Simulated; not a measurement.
GdBi₂BrO₄: molecular dynamics (part 1 of 7)

GdBi₂BrO₄ (disordered cell, 16 atoms in the cell), computed with DFT PBE, scalar-relativistic, plane waves, PAW, spin-polarised.

The structure derives from an entry of the Crystallography Open Database. It belongs to a series of runs on one base structure; here: quench, thermostat set-point from 3300 to 300 K. Figures and captions count atoms from 1; the log counts them from 0 in places.

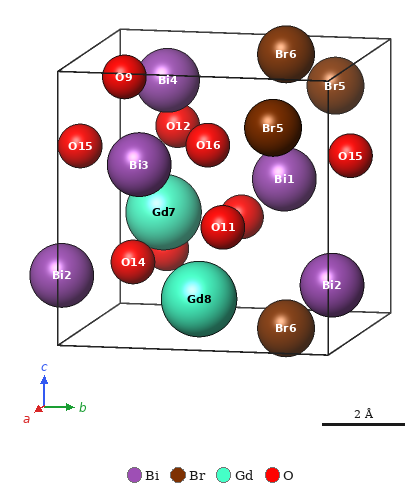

**Figure 1.** The starting structure (spheres-only view of the cell of the calculation, seen slightly off an axis; atoms are numbered from 1 in the order of the input). An atom can appear more than once, as a periodic image.

## Input
```yaml
crystal:
  lattice:
    - [6.8035037956, 0.0, 0.0]
    - [0.0, 6.8035037956, 0.0]
    - [0.0, 0.0, 6.8035037956]
  atoms:
    - { symbol: Bi, position: [0.5191823618, 0.726875311, 0.558782342] }
    - { symbol: Bi, position: [0.8273688592, 0.9744610459, 0.2279236109] }
    - { symbol: Bi, position: [0.8908477012, 0.2755769664, 0.6528084097] }
    - { symbol: Bi, position: [0.4768995442, 0.2848020442, 0.8969722177] }
    - { symbol: Br, position: [0.9887789497, 0.7935082303, 0.820523406] }
    - { symbol: Br, position: [0.4734880472, 0.7226070201, 0.0069874635] }
    - { symbol: Gd, position: [0.3479106439, 0.2404024301, 0.3946829768], spin: 7.52 }
    - { symbol: Gd, position: [0.9388316199, 0.5081851732, 0.177673631], spin: 7.52 }
    - { symbol: O, position: [0.8016691063, 0.2002688409, 0.9563556792] }
    - { symbol: O, position: [0.2324226155, 0.5020446453, 0.3689416599] }
    - { symbol: O, position: [0.7714033872, 0.5576090292, 0.4154356818] }
    - { symbol: O, position: [0.2167487394, 0.2623619123, 0.6909054882] }
    - { symbol: O, position: [0.0772853965, 0.1897526712, 0.2172337423] }
    - { symbol: O, position: [0.6321045433, 0.1927146503, 0.2547306118] }
    - { symbol: O, position: [0.6084044017, 0.9921157921, 0.6672617019] }
    - { symbol: O, position: [0.606180404, 0.4637760274, 0.6866766111] }
basis:
  ecutwfc: 420
kpoints:
  mp_grid: { grid: [1, 1, 1] }
hamiltonian:
  xc: pbe
scf:
  occupations: { method: gaussian, width: 0.1 }
  lower_state_search: "off"
  convergence: { dr2_threshold: 1.0e-06 }
output:
  forces: true
  stress: true
  eigenvalues: true
  populations: true
magnetization:
  spin_polarized: true
md:
  timestep: 2.0
  n_steps: 240
  ensemble: nvt_langevin
  friction: 0.04
  temperature: 3300
  initial_velocities: maxwell_boltzmann
  seed: 438763
  temperature_schedule: [{ n_steps: 240, end_temperature: 300 }]
```

Command:
```bash
dft run input.yaml --threads 8 --pin off --max-ram 14336MiB --backend cpu --events-out ev --progress --plain --runs-dir out
```

## Output
```
Warning: md: disabling space-group detection — thermal motion breaks the input geometry's symmetry, so no spatial operation reduces the k-mesh or symmetrises the density; time reversal is kept, so that k and −k are solved as one point where they differ and the mesh holds both, and exact exchange and, on two spinor components, a DFT+U term hold to it where the run has them: on two components no moment then forms, and a state that bears one, which a typed moment (crystal.atoms[].spin; refused beside efield: under a hybrid functional) reaches, can lie lower, under hf by electronvolts; crystal.symmetry.detect: false (a key that needs symmetry detection or time reversal refuses this as the deck is read) with time_reversal: false beside it drops time reversal too
Warning: scf.convergence.dr2_threshold = 1e-6 eV is looser than this run's default, which is 1e-7 eV or tighter. The error in the forces grows as the threshold's square root, so leave the key out unless less accurate forces are enough
Warning: output.stress: scf.convergence.dr2_threshold = 1e-6 eV is looser than the 1.6e-9 eV advised for a printed stress (1e-10 eV for each atom of the cell: 16). What an SCF threshold leaves in a stress goes as its square root, and in the free energy as the threshold itself, and one threshold admits the most on a small cell: of the crystals measured, under no hybrid functional and no lock of the moments, on runs that ended without the residual-converged pass, on stresses that held no estimate of that error, the worst erred by over 100 MPa in a component at 1e-7 eV an atom and by under 5 at 1e-10. Set scf.convergence.dr2_threshold to 1.6e-9 eV or tighter. The threshold is an SCF's pass mark: one that does not reach it within its budget of iterations ends unconverged, or closes short of it on a stop that the run arms, and scf.convergence.dr2_threshold's page says what that costs each kind of run
Gd: projections on atomic orbitals take those of the free atom [Kr 4d10] 4f7 5s2 5p6 5d1 6s2, of charge +0.00 (hamiltonian.pseudopotentials.projection_atoms); the dataset's partial waves leave at most 2.5e-4 of an orbital's norm unspanned inside its sphere
Engine: dft, aarch64-unknown-linux-gnu
Pseudopotentials: kind: paw
Pseudopotential: Bi, paw, valence charge 15, recommended cutoff 420 eV (normal), Bi.paw
Pseudopotential: Br, paw, valence charge 7, recommended cutoff 420 eV (normal), Br.paw
Pseudopotential: Gd, paw, valence charge 18, recommended cutoff 420 eV (normal), Gd.paw
Pseudopotential: O, paw, valence charge 6, recommended cutoff 420 eV (normal), O.paw
Functional definition: PBE
  parameter kappa = 0.804
  parameter beta = 0.06672455060314922
  exchange = pbe_x(kappa = kappa, mu = beta*pi^2/3)
  correlation = pbe_c(beta = beta)
Crystal: 16 atoms, lattice volume = 314.918 Å³
Basis set: ecut = 420 eV, 6187 PW (Γ), exchange–correlation on 96×96×96 points (8 copies of the dense FFT grid, shifted against one another)
Bands: 104, of which v1, the nominal top of the filled ones, is band 79 counted from 1 (78 counted from 0)
Symmetry: 1 space group operations
k-points: 1
Non-local potential: Bi, projectors of the file, l = 0: 2, l = 1: 2, l = 2: 2, l = 3: 2
Non-local potential: Br, projectors of the file, l = 0: 2, l = 1: 2, l = 2: 2
Non-local potential: Gd, projectors of the file, l = 0: 3, l = 1: 2, l = 2: 2, l = 3: 3
Non-local potential: O, projectors of the file, l = 0: 2, l = 1: 2, l = 2: 1
PAW form: soft (Blöchl's): semilocal exchange-correlation on the pseudo side does not see the compensation charge
PAW one-centre angular grid: Bi, 590 points (default); XC on 64 Gauss nodes
PAW one-centre angular grid: Br, 110 points (default); XC on 64 Gauss nodes
PAW one-centre angular grid: Gd, 590 points (default); XC on 64 Gauss nodes
PAW one-centre angular grid: O, 110 points (default); XC on 64 Gauss nodes
Initial density: superposition of atomic densities (chi_scale 0.1, normalization cell, long waves kept (reshape's long-wave potential 0.18 eV rms))
Starting moments: Σ|m| = 15.04 μB on 2 of 16 sites
Initial wavefunctions: pseudopotential atomic-orbital guess
Functional: x = pbe(κ = 0.804, μ = 0.2195149727645171), c = pbe(β = 0.06672455060314922)
SCF iter   1: F=—  HF=-78409.976630 eV  |F-HF|=—  |Δ(HF+E_count)|=         —  Δρ=4.05e-1 (↑1.39e-1 ↓4.05e-1)  dr2=1.42e3  dr2_m=6.36e1  M=1.194 μB ∫|m|=2.152 μB  β_m=0.02  ethr=3.10e-3  ⟨swp⟩=6.0  Hψ=746  notcnv=0
Mixer restart at iter 1: flushing history
preconditioner: auto → Kerker (q_TF=auto, 2.432 Å⁻¹)  [metal: Δε(μ)=0.053 eV  Ē_g=14.812 eV  σ=0.100 eV  W_gap=0.29  n_scr=80 (ndim 8)  ℏωp=26.0 eV  f_vac=0.032  D(μ)=14.17/eV (n_scr^D=122)]
spin=Collinear: Kerker preconditioning applied to the charge; magnetization (m = ρ↑ − ρ↓) channel mixes plain (no charge-response kernel on spin).
SCF iter   2: F=—  HF=-78380.780518 eV  |F-HF|=—  |Δ(HF+E_count)|=    2.92e1  Δρ=3.78e-1 (↑1.29e-1 ↓3.78e-1)  dr2=1.25e3  dr2_m=5.55e1  M=1.464 μB ∫|m|=2.220 μB  β_m=0.02  ethr=3.10e-3  ⟨swp⟩=2.0  Hψ=386  notcnv=0  defer=34
Mixer restart at iter 2: flushing history
SCF iter   3: F=—  HF=-78362.558170 eV  |F-HF|=—  |Δ(HF+E_count)|=    1.82e1  Δρ=2.22e-1 (↑1.08e-1 ↓2.22e-1)  dr2=4.29e2  dr2_m=3.11e1  M=8.153 μB ∫|m|=9.055 μB  β_m=0.03  ethr=3.10e-3  ⟨swp⟩=3.0  Hψ=392  notcnv=0  defer=32
Mixer restart at iter 3: flushing history
SCF iter   4: F=—  HF=-78360.236977 eV  |F-HF|=—  |Δ(HF+E_count)|=    2.32e0  Δρ=1.07e-1 (↑9.72e-2 ↓1.07e-1)  dr2=4.42e1  dr2_m=2.60e1  M=13.079 μB ∫|m|=13.469 μB  β_m=0.06  ethr=3.10e-3  ⟨swp⟩=3.5  Hψ=354  notcnv=0  defer=27
Mixer restart at iter 4: flushing history
SCF iter   5: F=—  HF=-78359.959795 eV  |F-HF|=—  |Δ(HF+E_count)|=   2.77e-1  Δρ=1.12e-1 (↑9.25e-2 ↓1.12e-1)  dr2=2.42e1  dr2_m=2.81e1  M=13.860 μB ∫|m|=14.157 μB  β_m=0.15  ethr=3.10e-3  ⟨swp⟩=1.5  Hψ=222  notcnv=0  defer=27
Mixer restart at iter 5: flushing history
SCF iter   6: F=—  HF=-78359.284749 eV  |F-HF|=—  |Δ(HF+E_count)|=   6.75e-1  Δρ=1.00e-1 (↑8.09e-2 ↓1.00e-1)  dr2=2.09e1  dr2_m=2.18e1  M=13.966 μB ∫|m|=14.187 μB  β_m=0.26  ethr=3.10e-3  ⟨swp⟩=2.0  Hψ=218  notcnv=0  defer=27
Mixer restart at iter 6: flushing history
SCF iter   7: F=—  HF=-78358.033090 eV  |F-HF|=—  |Δ(HF+E_count)|=    1.25e0  Δρ=7.50e-2 (↑6.29e-2 ↓7.50e-2)  dr2=1.94e1  dr2_m=1.22e1  M=13.941 μB ∫|m|=14.058 μB  β_m=0.69  ethr=3.10e-3  ⟨swp⟩=2.0  Hψ=302  notcnv=0  defer=27
Mixer restart at iter 7: flushing history
SCF iter   8: F=—  HF=-78355.098589 eV  |F-HF|=—  |Δ(HF+E_count)|=    2.93e0  Δρ=4.10e-2 (↑2.93e-2 ↓4.10e-2)  dr2=3.12e1  dr2_m=1.22e0  M=13.168 μB ∫|m|=13.214 μB  β_m=0.06  ethr=3.10e-3  ⟨swp⟩=2.0  Hψ=384  notcnv=0  defer=31
Mixer restart at iter 8: flushing history
SCF iter   9: F=—  HF=-78355.549368 eV  |F-HF|=—  |Δ(HF+E_count)|=   4.51e-1  Δρ=3.91e-2 (↑2.76e-2 ↓3.91e-2)  dr2=1.25e1  dr2_m=2.11e0  M=14.000 μB ∫|m|=14.065 μB  β_m=1.00  ethr=3.10e-3  ⟨swp⟩=1.5  Hψ=218  notcnv=0  defer=31
SCF iter  10: F=—  HF=-78360.532633 eV  |F-HF|=—  |Δ(HF+E_count)|=    4.98e0  Δρ=3.08e-1 (↑4.21e-2 ↓3.08e-1)  dr2=4.97e2  dr2_m=6.48e1  M=7.975 μB ∫|m|=8.388 μB  β_m=0.30  ethr=3.10e-3  ⟨swp⟩=3.0  Hψ=342  notcnv=0  defer=31
SCF iter  11: F=—  HF=-78359.782181 eV  |F-HF|=—  |Δ(HF+E_count)|=   7.50e-1  Δρ=8.46e-2 (↑7.27e-2 ↓8.46e-2)  dr2=7.89e1  dr2_m=1.51e0  M=11.638 μB ∫|m|=11.743 μB  β_m=1.00  ethr=3.10e-3  ⟨swp⟩=4.5  Hψ=452  notcnv=0  defer=29
SCF iter  12: F=—  HF=-78357.011476 eV  |F-HF|=—  |Δ(HF+E_count)|=    2.77e0  Δρ=6.89e-2 (↑4.65e-2 ↓6.89e-2)  dr2=3.22e0  dr2_m=9.11e0  M=14.000 μB ∫|m|=14.068 μB  β_m=1.00  ethr=3.10e-3  ⟨swp⟩=3.5  Hψ=416  notcnv=0  defer=26
SCF iter  13: F=—  HF=-78355.794720 eV  |F-HF|=—  |Δ(HF+E_count)|=    1.22e0  Δρ=1.81e-2 (↑1.41e-2 ↓1.81e-2)  dr2=2.82e0  dr2_m=2.43e-2  M=14.000 μB ∫|m|=14.124 μB  β_m=1.00  ethr=2.04e-3  ⟨swp⟩=2.0  Hψ=421  notcnv=0  defer=26
SCF iter  14: F=—  HF=-78357.146838 eV  |F-HF|=—  |Δ(HF+E_count)|=    1.35e0  Δρ=1.13e-2 (↑1.06e-2 ↓1.13e-2)  dr2=1.74e0  dr2_m=9.96e-4  M=14.000 μB ∫|m|=14.131 μB  β_m=0.30  ethr=1.79e-3  ⟨swp⟩=2.5  Hψ=289  notcnv=0  defer=26
Mixer restart at iter 14: flushing history
spin-set hold released at iteration 14 (site moments contracting): the magnetisation degrees of freedom join the quasi-Newton model from the next iteration; the mixer history was flushed
SCF iter  15: F=—  HF=-78357.737478 eV  |F-HF|=—  |Δ(HF+E_count)|=   5.91e-1  Δρ=6.54e-3 (↑4.59e-3 ↓6.54e-3)  dr2=5.25e-1  dr2_m=5.78e-3  M=14.000 μB ∫|m|=14.117 μB  β_m=0.65  ethr=1.10e-3  ⟨swp⟩=2.5  Hψ=371  notcnv=0  defer=26
SCF iter  16: F=—  HF=-78358.838775 eV  |F-HF|=—  |Δ(HF+E_count)|=    1.10e0  Δρ=9.25e-3 (↑9.25e-3 ↓4.79e-3)  dr2=6.32e-1  dr2_m=2.18e-2  M=14.000 μB ∫|m|=14.116 μB  β_m=0.53  ethr=3.32e-4  ⟨swp⟩=4.0  Hψ=515  notcnv=0  defer=25
SCF iter  17: F=—  HF=-78358.490800 eV  |F-HF|=—  |Δ(HF+E_count)|=   3.48e-1  Δρ=1.43e-3 (↑1.43e-3 ↓1.06e-3)  dr2=3.18e-2  dr2_m=1.61e-3  M=14.000 μB ∫|m|=14.101 μB  β_m=0.76  ethr=3.32e-4  ⟨swp⟩=2.5  Hψ=533  notcnv=0  defer=26
SCF iter  18: F=—  HF=-78358.489082 eV  |F-HF|=—  |Δ(HF+E_count)|=   1.72e-3  Δρ=9.36e-4 (↑9.36e-4 ↓8.81e-4)  dr2=1.27e-2  dr2_m=2.54e-4  M=14.000 μB ∫|m|=14.094 μB  β_m=0.79  ethr=2.01e-5  ⟨swp⟩=2.0  Hψ=348  notcnv=0  defer=26
SCF iter  19: F=—  HF=-78358.489776 eV  |F-HF|=—  |Δ(HF+E_count)|=   6.94e-4  Δρ=5.14e-4 (↑4.64e-4 ↓5.14e-4)  dr2=4.23e-3  dr2_m=2.23e-5  M=14.000 μB ∫|m|=14.090 μB  β_m=0.89  ethr=8.01e-6  ⟨swp⟩=2.0  Hψ=373  notcnv=0  defer=26
SCF iter  20: F=—  HF=-78358.489520 eV  |F-HF|=—  |Δ(HF+E_count)|=   2.57e-4  Δρ=2.74e-4 (↑2.74e-4 ↓2.24e-4)  dr2=1.45e-3  dr2_m=1.74e-5  M=14.000 μB ∫|m|=14.091 μB  β_m=0.90  ethr=2.68e-6  ⟨swp⟩=2.0  Hψ=340  notcnv=0  defer=26
SCF iter  21: F=—  HF=-78358.489571 eV  |F-HF|=—  |Δ(HF+E_count)|=   5.12e-5  Δρ=2.28e-4 (↑2.24e-4 ↓2.28e-4)  dr2=8.43e-4  dr2_m=9.06e-6  M=14.000 μB ∫|m|=14.091 μB  β_m=0.76  ethr=9.15e-7  ⟨swp⟩=2.0  Hψ=301  notcnv=0  defer=26
SCF iter  22: F=—  HF=-78358.489453 eV  |F-HF|=—  |Δ(HF+E_count)|=   1.18e-4  Δρ=9.74e-5 (↑7.43e-5 ↓9.74e-5)  dr2=2.34e-4  dr2_m=3.12e-6  M=14.000 μB ∫|m|=14.091 μB  β_m=0.88  ethr=5.33e-7  ⟨swp⟩=2.0  Hψ=291  notcnv=0  defer=26
SCF iter  23: F=—  HF=-78358.489462 eV  |F-HF|=—  |Δ(HF+E_count)|=   9.02e-6  Δρ=8.21e-5 (↑8.21e-5 ↓7.69e-5)  dr2=8.58e-5  dr2_m=2.46e-7  M=14.000 μB ∫|m|=14.091 μB  β_m=0.70  ethr=1.48e-7  ⟨swp⟩=2.0  Hψ=340  notcnv=0  defer=26
SCF iter  24: F=—  HF=-78358.489448 eV  |F-HF|=—  |Δ(HF+E_count)|=   1.41e-5  Δρ=2.05e-5 (↑1.96e-5 ↓2.05e-5)  dr2=1.83e-5  dr2_m=3.41e-8  M=14.000 μB ∫|m|=14.091 μB  β_m=0.84  ethr=5.43e-8  ⟨swp⟩=2.0  Hψ=269  notcnv=0  defer=26
SCF iter  25: F=—  HF=-78358.489448 eV  |F-HF|=—  |Δ(HF+E_count)|=   1.71e-7  Δρ=1.61e-5 (↑1.61e-5 ↓1.53e-5)  dr2=4.55e-6  dr2_m=4.10e-8  M=14.000 μB ∫|m|=14.091 μB  β_m=0.80  ethr=1.16e-8  ⟨swp⟩=2.0  Hψ=298  notcnv=0  defer=26
SCF iter  26: F=—  HF=-78358.489449 eV  |F-HF|=—  |Δ(HF+E_count)|=   4.71e-7  Δρ=1.95e-5 (↑1.86e-5 ↓1.95e-5)  dr2=5.01e-6  dr2_m=4.38e-9  M=14.000 μB ∫|m|=14.091 μB  β_m=0.62  ethr=2.88e-9  ⟨swp⟩=2.0  Hψ=340  notcnv=0  defer=26
SCF iter  27: F=-78358.489448 eV  HF=-78358.489448 eV  |F-HF|=2.72e-8  |Δ(HF+E_count)|=   7.90e-7  Δρ=3.10e-6 (↑2.87e-6 ↓3.10e-6)  dr2=2.54e-7  dr2_m=4.17e-9  M=14.000 μB ∫|m|=14.091 μB  ethr=6.33e-10  ⟨swp⟩=12.0  Hψ=1133  notcnv=0
SCF 1 converged in 27 iterations: F = -78358.489448 eV  dr2 = 2.54e-7
  greatest PAW one-centre occupation: 0.999 electrons in one spin orbital (limit 2), on the Gd atom at site 6 (counted from 0), in its partial waves of l = 0
md step     0: t =     0.00 fs  T =  3093.7 K (target 3300.0 K)  F+E_penalty+E_count = -78358.48944807 eV  E_kin = 6.398370 eV  P_inst = 6.5242 GPa  (27 SCF iters)
Initial density: handed on by an earlier stage of this run
Starting moments: Σ|m| = 15.04 μB on 2 of 16 sites; this step starts from the density that it was given
Initial wavefunctions: those handed on with the density
iter 1 solved again at ethr=2.09e-5 eV; its pass at ethr=3.10e-3 eV (dr2=3.30e-2 eV) is discarded
SCF iter   1: F=—  HF=-78358.367615 eV  |F-HF|=—  |Δ(HF+E_count)|=         —  Δρ=7.06e-3 (↑6.22e-3 ↓7.06e-3)  dr2=3.49e-2  dr2_m=1.11e-1  M=14.000 μB ∫|m|=14.092 μB  β_m=0.30  ethr=2.09e-5  ⟨swp⟩=2.0  Hψ=897  notcnv=0
preconditioner: auto → Resta (q_TF=auto, 2.432 Å⁻¹)  ε∞=3.9  [insulator: Δε(μ)=1.480 eV  Ē_g=15.222 eV  σ=0.100 eV  W_gap=1.00  n_scr=80 (ndim 8)  ℏωp=26.0 eV  f_vac=0.076  D(μ)=0.00/eV (n_scr^D=0)  ε∞_Penn≈3.9]
spin=Collinear: Resta preconditioning applied to the charge; magnetization (m = ρ↑ − ρ↓) channel mixes plain (no charge-response kernel on spin).
SCF iter   2: F=—  HF=-78358.381849 eV  |F-HF|=—  |Δ(HF+E_count)|=   1.42e-2  Δρ=5.03e-3 (↑4.41e-3 ↓5.03e-3)  dr2=1.29e-2  dr2_m=5.79e-2  M=14.000 μB ∫|m|=14.092 μB  β_m=0.62  ethr=2.09e-5  ⟨swp⟩=2.5  Hψ=364  notcnv=0
SCF iter   3: F=—  HF=-78358.406093 eV  |F-HF|=—  |Δ(HF+E_count)|=   2.42e-2  Δρ=1.66e-3 (↑1.62e-3 ↓1.66e-3)  dr2=2.85e-2  dr2_m=1.16e-3  M=14.000 μB ∫|m|=14.092 μB  β_m=0.51  ethr=8.16e-6  ⟨swp⟩=2.0  Hψ=384  notcnv=0
SCF iter   4: F=—  HF=-78358.401522 eV  |F-HF|=—  |Δ(HF+E_count)|=   4.57e-3  Δρ=1.81e-4 (↑1.67e-4 ↓1.81e-4)  dr2=3.21e-4  dr2_m=1.48e-5  M=14.000 μB ∫|m|=14.091 μB  β_m=0.59  ethr=8.16e-6  ⟨swp⟩=2.0  Hψ=345  notcnv=0
SCF iter   5: F=—  HF=-78358.401517 eV  |F-HF|=—  |Δ(HF+E_count)|=   5.74e-6  Δρ=1.25e-4 (↑1.22e-4 ↓1.25e-4)  dr2=1.93e-4  dr2_m=1.68e-6  M=14.000 μB ∫|m|=14.091 μB  β_m=0.56  ethr=2.03e-7  ⟨swp⟩=3.0  Hψ=311  notcnv=0
SCF iter   6: F=—  HF=-78358.401500 eV  |F-HF|=—  |Δ(HF+E_count)|=   1.63e-5  Δρ=3.24e-5 (↑3.04e-5 ↓3.24e-5)  dr2=1.37e-5  dr2_m=3.25e-7  M=14.000 μB ∫|m|=14.091 μB  β_m=0.66  ethr=1.22e-7  ⟨swp⟩=2.0  Hψ=304  notcnv=0
SCF iter   7: F=—  HF=-78358.401505 eV  |F-HF|=—  |Δ(HF+E_count)|=   4.35e-6  Δρ=2.44e-5 (↑2.27e-5 ↓2.44e-5)  dr2=7.51e-6  dr2_m=7.41e-8  M=14.000 μB ∫|m|=14.091 μB  β_m=0.63  ethr=8.70e-9  ⟨swp⟩=2.0  Hψ=304  notcnv=0
SCF iter   8: F=—  HF=-78358.401505 eV  |F-HF|=—  |Δ(HF+E_count)|=   3.56e-7  Δρ=9.35e-6 (↑9.34e-6 ↓9.35e-6)  dr2=1.29e-6  dr2_m=2.13e-8  M=14.000 μB ∫|m|=14.091 μB  β_m=0.68  ethr=4.76e-9  ⟨swp⟩=2.0  Hψ=298  notcnv=0
SCF iter   9: F=-78358.401506 eV  HF=-78358.401506 eV  |F-HF|=8.81e-8  |Δ(HF+E_count)|=   4.97e-7  Δρ=2.92e-6 (↑2.92e-6 ↓2.84e-6)  dr2=1.48e-7  dr2_m=1.12e-9  M=14.000 μB ∫|m|=14.091 μB  ethr=6.33e-10  ⟨swp⟩=6.0  Hψ=800  notcnv=0
SCF 2 converged in 9 iterations: F = -78358.401506 eV  dr2 = 1.48e-7
[... from here on the iterations of each SCF are left out, up to the last one ...]
md step     1: t =     2.00 fs  T =  2670.6 K (target 3293.8 K)  F+E_penalty+E_count = -78358.40150568 eV  E_kin = 5.523147 eV  P_inst = 6.4754 GPa  (9 SCF iters)
[... from here on the SCF iterations and repeated set-up lines of each step are left out, up to the last step ...]
SCF 3 converged in 9 iterations: F = -78358.238818 eV  dr2 = 1.97e-7
md step     2: t =     4.00 fs  T =  2845.7 K (target 3281.2 K)  F+E_penalty+E_count = -78358.23881816 eV  E_kin = 5.885267 eV  P_inst = 6.8419 GPa  (9 SCF iters)
SCF 4 converged in 9 iterations: F = -78358.073362 eV  dr2 = 1.00e-7
md step     3: t =     6.00 fs  T =  2988.0 K (target 3268.8 K)  F+E_penalty+E_count = -78358.07336207 eV  E_kin = 6.179666 eV  P_inst = 6.9639 GPa  (9 SCF iters)
SCF 5 converged in 9 iterations: F = -78357.967381 eV  dr2 = 1.92e-7
md step     4: t =     8.00 fs  T =  2972.8 K (target 3256.2 K)  F+E_penalty+E_count = -78357.96738133 eV  E_kin = 6.148211 eV  P_inst = 6.7060 GPa  (9 SCF iters)
SCF 6 converged in 9 iterations: F = -78357.884301 eV  dr2 = 2.03e-7
md step     5: t =    10.00 fs  T =  3025.7 K (target 3243.8 K)  F+E_penalty+E_count = -78357.88430092 eV  E_kin = 6.257577 eV  P_inst = 6.4354 GPa  (9 SCF iters)
SCF 7 converged in 9 iterations: F = -78357.816908 eV  dr2 = 2.43e-7
md step     6: t =    12.00 fs  T =  2523.8 K (target 3231.2 K)  F+E_penalty+E_count = -78357.81690804 eV  E_kin = 5.219599 eV  P_inst = 5.8553 GPa  (9 SCF iters)
SCF 8 converged in 9 iterations: F = -78357.767208 eV  dr2 = 4.05e-7
md step     7: t =    14.00 fs  T =  2053.9 K (target 3218.8 K)  F+E_penalty+E_count = -78357.76720769 eV  E_kin = 4.247739 eV  P_inst = 5.3785 GPa  (9 SCF iters)
SCF 9 converged in 9 iterations: F = -78357.724801 eV  dr2 = 4.80e-7
```

The PBE dynamics run behind this (16 atoms in its input) needed 4.3 min on 8 threads of Arm Neoverse V2, with a peak memory of 0.68 GiB. The host was shared, and the program was a development build.
